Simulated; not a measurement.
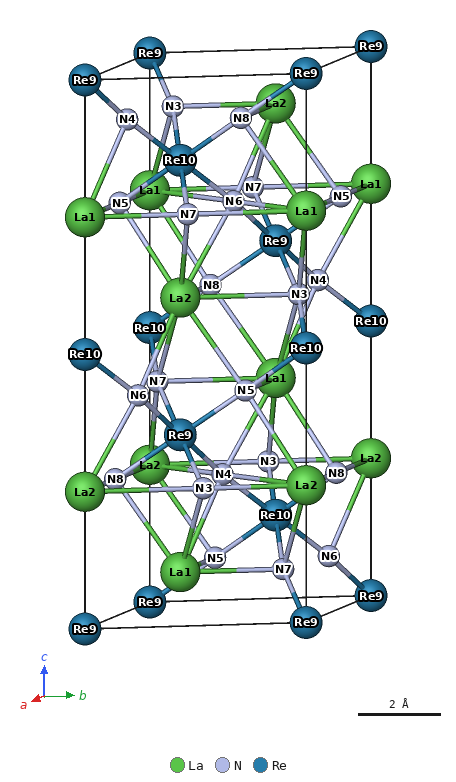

Fig. 1: The structure as given in the input (ball-and-stick view of the cell 3 times as large as that of the calculation, set on its symmetry axes, seen slightly off an axis; atoms are numbered from 1 in the order of the input). An atom can appear more than once, as a periodic image.

## Geometry relaxation, with input and output: LaReN$_{3}$ (part 1 of 2)

LaReN$_{3}$ (10 atoms in the cell), computed with DFT PBEsol, scalar-relativistic, plane waves, PAW, no spin polarisation.

The structure derives from a Materials Project entry. Figures and captions count atoms from 1; the log counts them from 0 in places.

Input file:
```yaml
crystal:
  lattice:
    - [2.7787672438, 1.6043220162, 4.5089485652]
    - [-2.7787672438, 1.6043220162, 4.5089485652]
    - [0.0, -3.2086440325, 4.5089485652]
  atoms:
    - { symbol: La, position: [0.75, 0.75, 0.75] }
    - { symbol: La, position: [0.25, 0.25, 0.25] }
    - { symbol: "N", position: [0.25, 0.7850943244, 0.7149056756] }
    - { symbol: "N", position: [0.7149056756, 0.25, 0.7850943244] }
    - { symbol: "N", position: [0.2149056756, 0.2850943244, 0.75] }
    - { symbol: "N", position: [0.2850943244, 0.75, 0.2149056756] }
    - { symbol: "N", position: [0.75, 0.2149056756, 0.2850943244] }
    - { symbol: "N", position: [0.7850943244, 0.7149056756, 0.25] }
    - { symbol: Re, position: [0.0, 0.0, 0.0] }
    - { symbol: Re, position: [0.5, 0.5, 0.5] }
basis:
  ecutwfc: 420
kpoints:
  mp_grid: { grid: [9, 9, 9] }
hamiltonian:
  xc: pbesol
scf:
  occupations: { method: gaussian, width: 0.05 }
output:
  forces: true
  stress: true
  eigenvalues: true
relax:
  adjacent_minimum: "off"
  f_tol: 0.005
  max_steps: 80
  cell: { stress_tol: 0.05 }
```

Launched with:
```bash
dft run input.yaml --threads 8 --pin off --max-ram 14336MiB --backend cpu --events-out ev --progress --plain --runs-dir out
```

What the program printed:
```
Engine: dft, x86_64-unknown-linux-gnu
Pseudopotentials: kind: paw
Pseudopotential: La, paw, valence charge 11, recommended cutoff 420 eV (normal), La.paw
Pseudopotential: N, paw, valence charge 5, recommended cutoff 420 eV (normal), N.paw
Pseudopotential: Re, paw, valence charge 15, recommended cutoff 420 eV (normal), Re.paw
Functional definition: PBEsol
  exchange = pbesol_x
  correlation = pbesol_c
Crystal: 10 atoms, lattice volume = 120.606 Å³
Basis set: ecut = 420 eV, 2391 PW (Γ), exchange–correlation on 80×80×80 points (8 copies of the dense FFT grid, shifted against one another)
Bands: 51, of which v1, the nominal top of the filled ones, is band 41 counted from 1 (40 counted from 0)
Symmetry: 12 space group operations
Space group: R-3c (ITA 167), of the structure as read, at distance tolerance 4.9e-5 Å
k-points: 85 of 729
Non-local potential: La, projectors of the file, l = 0: 3, l = 1: 2, l = 2: 2, l = 3: 3
Non-local potential: N, projectors of the file, l = 0: 2, l = 1: 2, l = 2: 1
Non-local potential: Re, projectors of the file, l = 0: 3, l = 1: 2, l = 2: 2, l = 3: 1
PAW form: soft (Blöchl's): semilocal exchange-correlation on the pseudo side does not see the compensation charge
PAW frozen core: La, regenerated for the run's functional, and the local potential with it (the file was generated under x = pbe(κ = 0.804, μ = 0.2195149727645171), c = pbe(β = 0.06672455060314922))
PAW frozen core: N, regenerated for the run's functional, and the local potential with it (the file was generated under x = pbe(κ = 0.804, μ = 0.2195149727645171), c = pbe(β = 0.06672455060314922))
PAW frozen core: Re, regenerated for the run's functional, and the local potential with it (the file was generated under x = pbe(κ = 0.804, μ = 0.2195149727645171), c = pbe(β = 0.06672455060314922))
PAW one-centre angular grid: La, 590 points (default); XC on 64 Gauss nodes
PAW one-centre angular grid: N, 110 points (default); XC on 64 Gauss nodes
PAW one-centre angular grid: Re, 590 points (default); XC on 64 Gauss nodes
Initial density: superposition of atomic densities (neutral atoms: chi_scale 0, normalization atom), corrected by the library's trained network
Initial wavefunctions: pseudopotential atomic-orbital guess
Functional: x = pbesol(κ = 0.804, μ = 0.12345679012345678), c = pbesol(β = 0.046)
SCF iter   1: F=—  HF=-36077.077065 eV  |F-HF|=—  |Δ(HF+E_count)|=         —  Δρ=9.71e-3  dr2=9.60e-2  ethr=1.77e-3  ⟨swp⟩=5.3  Hψ=16215  notcnv=0  defer=29
preconditioner: auto → Kerker (q_TF=auto, 2.558 Å⁻¹)  [metal: Δε(μ)=0.003 eV  Ē_g=10.463 eV  σ=0.050 eV  W_gap=0.03  n_scr=26 (ndim 8)  ℏωp=26.6 eV  f_vac=0.000  D(μ)=3.16/eV (n_scr^D=14)]
SCF iter   2: F=—  HF=-36077.053607 eV  |F-HF|=—  |Δ(HF+E_count)|=   2.35e-2  Δρ=4.76e-3  dr2=2.44e-2  ethr=1.17e-4  ⟨swp⟩=3.4  Hψ=9036  notcnv=0  defer=368
SCF iter   3: F=—  HF=-36077.047155 eV  |F-HF|=—  |Δ(HF+E_count)|=   6.45e-3  Δρ=6.77e-4  dr2=4.11e-4  ethr=2.98e-5  ⟨swp⟩=2.9  Hψ=7657  notcnv=0  defer=368
SCF iter   4: F=—  HF=-36077.047192 eV  |F-HF|=—  |Δ(HF+E_count)|=   3.76e-5  Δρ=2.15e-4  dr2=3.97e-5  ethr=5.02e-7  ⟨swp⟩=2.8  Hψ=6991  notcnv=0  defer=368
SCF iter   5: F=—  HF=-36077.047193 eV  |F-HF|=—  |Δ(HF+E_count)|=   9.62e-7  Δρ=4.43e-5  dr2=2.54e-6  ethr=4.84e-8  ⟨swp⟩=2.7  Hψ=7550  notcnv=0  defer=368
SCF iter   6: F=—  HF=-36077.047194 eV  |F-HF|=—  |Δ(HF+E_count)|=   5.09e-7  Δρ=1.02e-5  dr2=1.19e-7  ethr=3.10e-9  ⟨swp⟩=2.2  Hψ=6211  notcnv=0  defer=368
SCF iter   7: F=-36077.047194 eV  HF=-36077.047194 eV  |F-HF|=2.38e-9  |Δ(HF+E_count)|=   2.19e-8  Δρ=2.32e-6  dr2=7.57e-9  ethr=1.22e-10  ⟨swp⟩=14.4  Hψ=21248  notcnv=0
SCF 1 converged in 7 iterations: F = -36077.047194 eV  dr2 = 7.57e-9
  greatest PAW one-centre occupation: 1.000 electrons in one spin orbital (limit 2), on the Re atom at site 9 (counted from 0), in its partial waves of l = 0
relax step   1: F+E_penalty+E_count = -36077.04719388 eV  Δ(F+E_penalty+E_count) = +0.000e0 eV  max|allowed force component| = 1.400e-2 eV/Å  Δτ_max = 0.0000 Å  P = -0.384 GPa  Ω = 120.606 Å³  (7 SCF iters, dr2 threshold 1.00e-7 eV, accepted)
Crystal: 10 atoms, lattice volume = 120.387 Å³
Basis set: ecut = 420 eV, 2379 PW (Γ), exchange–correlation on 80×80×80 points (8 copies of the dense FFT grid, shifted against one another)
Initial density: handed on by an earlier stage of this run
Initial wavefunctions: those handed on with the density
iter 1 solved again at ethr=4.18e-7 eV; its pass at ethr=3.10e-3 eV (dr2=3.43e-4 eV) is discarded
SCF iter   1: F=—  HF=-36077.048256 eV  |F-HF|=—  |Δ(HF+E_count)|=         —  Δρ=5.00e-4  dr2=2.96e-4  ethr=4.18e-7  ⟨swp⟩=2.4  Hψ=21466  notcnv=0
preconditioner: auto → Kerker (q_TF=auto, 2.559 Å⁻¹)  [metal: Δε(μ)=0.006 eV  Ē_g=10.448 eV  σ=0.050 eV  W_gap=0.07  n_scr=26 (ndim 8)  ℏωp=26.6 eV  f_vac=0.000  D(μ)=3.20/eV (n_scr^D=14)]
SCF iter   2: F=—  HF=-36077.048195 eV  |F-HF|=—  |Δ(HF+E_count)|=   6.17e-5  Δρ=1.92e-4  dr2=4.07e-5  ethr=3.61e-7  ⟨swp⟩=2.0  Hψ=5825  notcnv=0
SCF iter   3: F=—  HF=-36077.048186 eV  |F-HF|=—  |Δ(HF+E_count)|=   8.27e-6  Δρ=5.18e-5  dr2=2.39e-6  ethr=4.97e-8  ⟨swp⟩=2.0  Hψ=6024  notcnv=0
iter 4 did not close the SCF: its close was put off for the readings that it lacked (scf_convergence_deferred on its scf_iter line)
SCF iter   4: F=-36077.048186 eV  HF=-36077.048186 eV  |F-HF|=4.35e-9  |Δ(HF+E_count)|=   2.61e-7  Δρ=8.34e-6  dr2=7.86e-8  ethr=2.91e-9  ⟨swp⟩=2.3  Hψ=7278  notcnv=0
iter 5 did not close the SCF: its close was put off for the readings that it lacked (scf_convergence_deferred on its scf_iter line)
SCF iter   5: F=-36077.048186 eV  HF=-36077.048186 eV  |F-HF|=1.67e-10  |Δ(HF+E_count)|=   7.24e-9  Δρ=1.50e-6  dr2=2.38e-9  ethr=9.59e-11  ⟨swp⟩=2.7  Hψ=7304  notcnv=0
SCF iter   6: F=-36077.048186 eV  HF=-36077.048186 eV  |F-HF|=2.18e-11  |Δ(HF+E_count)|=  4.15e-10  Δρ=3.03e-7  dr2=1.40e-10  ethr=2.91e-12  ⟨swp⟩=4.8  Hψ=15554  notcnv=0
SCF 2 converged in 6 iterations: F = -36077.048186 eV  dr2 = 1.40e-10
relax step   2: F+E_penalty+E_count = -36077.04818602 eV  Δ(F+E_penalty+E_count) = -9.921e-4 eV  max|allowed force component| = 1.083e-2 eV/Å  Δτ_max = 0.0019 Å  P = +0.136 GPa  Ω = 120.387 Å³  energy of the carried Pulay correction = +6.867e-4 eV  (6 SCF iters, dr2 threshold 4.60e-7 eV, accepted)
Crystal: 10 atoms, lattice volume = 120.422 Å³
iter 1 solved again at ethr=5.19e-8 eV; its pass at ethr=3.10e-3 eV (dr2=4.26e-5 eV) is discarded
SCF iter   1: F=—  HF=-36077.048232 eV  |F-HF|=—  |Δ(HF+E_count)|=         —  Δρ=1.77e-4  dr2=4.33e-5  ethr=5.19e-8  ⟨swp⟩=2.5  Hψ=21249  notcnv=0
preconditioner: auto → Kerker (q_TF=auto, 2.559 Å⁻¹)  [metal: Δε(μ)=0.006 eV  Ē_g=10.445 eV  σ=0.050 eV  W_gap=0.06  n_scr=26 (ndim 8)  ℏωp=26.6 eV  f_vac=0.000  D(μ)=3.19/eV (n_scr^D=14)]
SCF iter   2: F=—  HF=-36077.048217 eV  |F-HF|=—  |Δ(HF+E_count)|=   1.43e-5  Δρ=1.09e-4  dr2=1.67e-5  ethr=5.19e-8  ⟨swp⟩=1.0  Hψ=4335  notcnv=0
SCF iter   3: F=—  HF=-36077.048213 eV  |F-HF|=—  |Δ(HF+E_count)|=   4.87e-6  Δρ=1.72e-5  dr2=2.45e-7  ethr=2.03e-8  ⟨swp⟩=2.3  Hψ=6272  notcnv=0
iter 4 did not close the SCF: its close was put off for the readings that it lacked (scf_convergence_deferred on its scf_iter line)
SCF iter   4: F=-36077.048213 eV  HF=-36077.048213 eV  |F-HF|=2.34e-9  |Δ(HF+E_count)|=   2.18e-8  Δρ=3.20e-6  dr2=9.56e-9  ethr=2.98e-10  ⟨swp⟩=2.3  Hψ=7428  notcnv=0
iter 5 did not close the SCF: its close was put off for the readings that it lacked (scf_convergence_deferred on its scf_iter line)
SCF iter   5: F=-36077.048213 eV  HF=-36077.048213 eV  |F-HF|=4.37e-11  |Δ(HF+E_count)|=  6.69e-10  Δρ=9.43e-7  dr2=6.72e-10  ethr=1.17e-11  ⟨swp⟩=2.0  Hψ=6382  notcnv=0
SCF iter   6: F=-36077.048213 eV  HF=-36077.048213 eV  |F-HF|=2.18e-11  |Δ(HF+E_count)|=  8.00e-11  Δρ=2.27e-7  dr2=6.75e-11  ethr=1.00e-12  ⟨swp⟩=4.7  Hψ=14686  notcnv=0
SCF 3 converged in 6 iterations: F = -36077.048213 eV  dr2 = 6.75e-11
relax step   3: F+E_penalty+E_count = -36077.04821254 eV  Δ(F+E_penalty+E_count) = -2.652e-5 eV  max|allowed force component| = 6.681e-3 eV/Å  Δτ_max = 0.0018 Å  P = +0.061 GPa  Ω = 120.422 Å³  energy of the carried Pulay correction = +5.778e-4 eV  (6 SCF iters, dr2 threshold 8.96e-8 eV, accepted)
Crystal: 10 atoms, lattice volume = 120.479 Å³
iter 1 solved again at ethr=1.37e-7 eV; its pass at ethr=3.10e-3 eV (dr2=1.12e-4 eV) is discarded
SCF iter   1: F=—  HF=-36077.048148 eV  |F-HF|=—  |Δ(HF+E_count)|=         —  Δρ=2.87e-4  dr2=1.11e-4  ethr=1.37e-7  ⟨swp⟩=2.4  Hψ=19469  notcnv=0
preconditioner: auto → Kerker (q_TF=auto, 2.559 Å⁻¹)  [metal: Δε(μ)=0.004 eV  Ē_g=10.443 eV  σ=0.050 eV  W_gap=0.05  n_scr=26 (ndim 8)  ℏωp=26.6 eV  f_vac=0.000  D(μ)=3.19/eV (n_scr^D=14)]
SCF iter   2: F=—  HF=-36077.048131 eV  |F-HF|=—  |Δ(HF+E_count)|=   1.61e-5  Δρ=1.81e-4  dr2=4.44e-5  ethr=1.35e-7  ⟨swp⟩=1.0  Hψ=4335  notcnv=0
SCF iter   3: F=—  HF=-36077.048114 eV  |F-HF|=—  |Δ(HF+E_count)|=   1.76e-5  Δρ=2.62e-5  dr2=5.32e-7  ethr=5.42e-8  ⟨swp⟩=2.0  Hψ=5941  notcnv=0
SCF iter   4: F=—  HF=-36077.048111 eV  |F-HF|=—  |Δ(HF+E_count)|=   3.09e-6  Δρ=5.17e-6  dr2=2.13e-8  ethr=6.49e-10  ⟨swp⟩=2.0  Hψ=7611  notcnv=0
iter 5 did not close the SCF: its close was put off for the readings that it lacked (scf_convergence_deferred on its scf_iter line)
SCF iter   5: F=-36077.048111 eV  HF=-36077.048111 eV  |F-HF|=3.86e-10  |Δ(HF+E_count)|=   2.46e-9  Δρ=1.49e-6  dr2=2.28e-9  ethr=2.60e-11  ⟨swp⟩=2.0  Hψ=6566  notcnv=0
SCF iter   6: F=-36077.048111 eV  HF=-36077.048111 eV  |F-HF|=1.46e-11  |Δ(HF+E_count)|=  3.06e-10  Δρ=3.11e-7  dr2=8.57e-11  ethr=2.78e-12  ⟨swp⟩=7.2  Hψ=19277  notcnv=0
SCF 4 converged in 6 iterations: F = -36077.048111 eV  dr2 = 8.57e-11
relax step   4: F+E_penalty+E_count = -36077.04811073 eV  Δ(F+E_penalty+E_count) = +1.018e-4 eV  max|allowed force component| = 1.008e-3 eV/Å  Δτ_max = 0.0033 Å  P = -0.056 GPa  Ω = 120.479 Å³  energy of the carried Pulay correction = +3.984e-4 eV  (6 SCF iters, dr2 threshold 1.23e-8 eV, accepted)
Crystal: 10 atoms, lattice volume = 120.456 Å³
iter 1 solved again at ethr=6.72e-9 eV; its pass at ethr=3.10e-3 eV (dr2=5.51e-6 eV) is discarded
SCF iter   1: F=—  HF=-36077.048196 eV  |F-HF|=—  |Δ(HF+E_count)|=         —  Δρ=6.45e-5  dr2=4.89e-6  ethr=6.72e-9  ⟨swp⟩=2.1  Hψ=18688  notcnv=0
SCF iter   2: F=—  HF=-36077.048189 eV  |F-HF|=—  |Δ(HF+E_count)|=   6.94e-6  Δρ=2.86e-5  dr2=9.18e-7  ethr=5.97e-9  ⟨swp⟩=2.2  Hψ=5794  notcnv=0
SCF iter   3: F=—  HF=-36077.048189 eV  |F-HF|=—  |Δ(HF+E_count)|=   2.19e-7  Δρ=8.65e-6  dr2=8.11e-8  ethr=1.12e-9  ⟨swp⟩=2.0  Hψ=5769  notcnv=0
iter 4 did not close the SCF: its close was put off for the readings that it lacked (scf_convergence_deferred on its scf_iter line)
SCF iter   4: F=-36077.048189 eV  HF=-36077.048189 eV  |F-HF|=8.00e-11  |Δ(HF+E_count)|=   1.37e-8  Δρ=1.29e-6  dr2=1.53e-9  ethr=9.89e-11  ⟨swp⟩=2.4  Hψ=7455  notcnv=0
iter 5 did not close the SCF: its close was put off for the readings that it lacked (scf_convergence_deferred on its scf_iter line)
SCF iter   5: F=-36077.048189 eV  HF=-36077.048189 eV  |F-HF|=7.28e-12  |Δ(HF+E_count)|=  2.18e-10  Δρ=2.14e-7  dr2=4.22e-11  ethr=1.86e-12  ⟨swp⟩=2.4  Hψ=7391  notcnv=0
SCF iter   6: F=-36077.048189 eV  HF=-36077.048189 eV  |F-HF|=7.28e-12  |Δ(HF+E_count)|=  2.18e-11  Δρ=4.58e-8  dr2=3.29e-12  ethr=1.00e-12  ⟨swp⟩=2.3  Hψ=10107  notcnv=0
SCF 5 converged in 6 iterations: F = -36077.048189 eV  dr2 = 3.29e-12
relax step   5: F+E_penalty+E_count = -36077.04818921 eV  Δ(F+E_penalty+E_count) = -7.848e-5 eV  max|allowed force component| = 3.872e-5 eV/Å  Δτ_max = 0.0004 Å  P = -0.000 GPa  Ω = 120.456 Å³  energy of the carried Pulay correction = +4.713e-4 eV  (6 SCF iters, dr2 threshold 1.06e-8 eV, accepted)
Initial wavefunctions: pseudopotential atomic-orbital guess (no wavefunctions were taken with the density)
iter 1 solved again at ethr=2.20e-8 eV; its pass at ethr=3.10e-3 eV (dr2=1.80e-5 eV) is discarded
SCF iter   1: F=—  HF=-36077.047737 eV  |F-HF|=—  |Δ(HF+E_count)|=         —  Δρ=7.69e-6  dr2=1.02e-8  ethr=2.20e-8  ⟨swp⟩=4.2  Hψ=32349  notcnv=0
preconditioner: auto → Kerker (q_TF=auto, 2.559 Å⁻¹)  [metal: Δε(μ)=0.004 eV  Ē_g=10.442 eV  σ=0.050 eV  W_gap=0.05  n_scr=26 (ndim 8)  ℏωp=26.6 eV  f_vac=0.000  D(μ)=3.19/eV (n_scr^D=14)]
SCF iter   2: F=—  HF=-36077.047730 eV  |F-HF|=—  |Δ(HF+E_count)|=   6.99e-6  Δρ=3.89e-6  dr2=2.08e-9  ethr=1.25e-11  ⟨swp⟩=2.3  Hψ=8414  notcnv=0
iter 3 did not close the SCF: its close was put off for the readings that it lacked (scf_convergence_deferred on its scf_iter line)
SCF iter   3: F=-36077.047730 eV  HF=-36077.047730 eV  |F-HF|=8.00e-11  |Δ(HF+E_count)|=   4.50e-9  Δρ=5.88e-7  dr2=7.63e-11  ethr=2.54e-12  ⟨swp⟩=2.0  Hψ=6557  notcnv=0
iter 4 did not close the SCF: its close was put off for the readings that it lacked (scf_convergence_deferred on its scf_iter line)
SCF iter   4: F=-36077.047730 eV  HF=-36077.047730 eV  |F-HF|=0.00e0  |Δ(HF+E_count)|=  1.02e-10  Δρ=4.65e-8  dr2=1.99e-12  ethr=1.00e-12  ⟨swp⟩=1.0  Hψ=4335  notcnv=0
iter 5 did not close the SCF: its close was put off for the readings that it lacked (scf_convergence_deferred on its scf_iter line)
SCF iter   5: F=-36077.047730 eV  HF=-36077.047730 eV  |F-HF|=2.18e-11  |Δ(HF+E_count)|=  2.18e-11  Δρ=1.54e-8  dr2=3.89e-13  ethr=1.00e-12  ⟨swp⟩=1.0  Hψ=4335  notcnv=0
iter 6 did not close the SCF: its close was put off for the readings that it lacked (scf_convergence_deferred on its scf_iter line)
SCF iter   6: F=-36077.047730 eV  HF=-36077.047730 eV  |F-HF|=1.46e-11  |Δ(HF+E_count)|=  1.46e-11  Δρ=7.70e-9  dr2=9.32e-14  ethr=1.00e-12  ⟨swp⟩=1.0  Hψ=4335  notcnv=0
SCF iter   7: F=-36077.047730 eV  HF=-36077.047730 eV  |F-HF|=7.28e-12  |Δ(HF+E_count)|=  7.28e-12  Δρ=9.99e-10  dr2=9.18e-16  ethr=1.00e-12  ⟨swp⟩=5.9  Hψ=13121  notcnv=0
SCF 6 converged in 7 iterations: F = -36077.047730 eV  dr2 = 9.18e-16
relax step   6: F+E_penalty+E_count = -36077.04772992 eV  Δ(F+E_penalty+E_count) = +4.593e-4 eV  max|allowed force component| = 3.019e-5 eV/Å  Δτ_max = 0.0000 Å  P = -0.005 GPa  Ω = 120.456 Å³  stress off target by 9.88e-3 GPa  SCF on the basis re-selected at this cell (its energy is not comparable with the rows above)  (7 SCF iters)
```

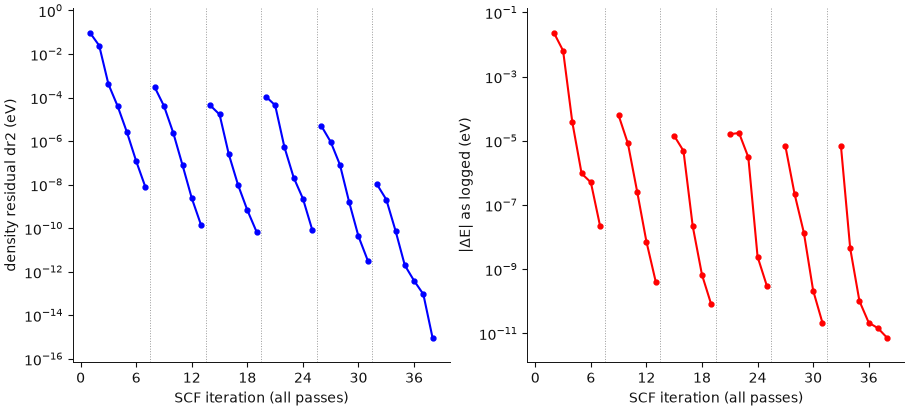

Fig. 2: Convergence of the self-consistent field: density residual dr2 and size of the energy change against the SCF iteration. The dotted lines part the SCF passes of the relaxation: geometry steps, rejected trials and re-solves on a re-selected basis. The 6 passes take 6 to 7 iterations each, 38 in all.

Time and hardware: the PBEsol cell relaxation behind this (10 atoms in its input) took 23 s of wall time on 8 threads of Intel Xeon Platinum 8488C (Sapphire Rapids), with a peak memory of 1 GiB. The host was shared, so the time is rough. The program was a development build.
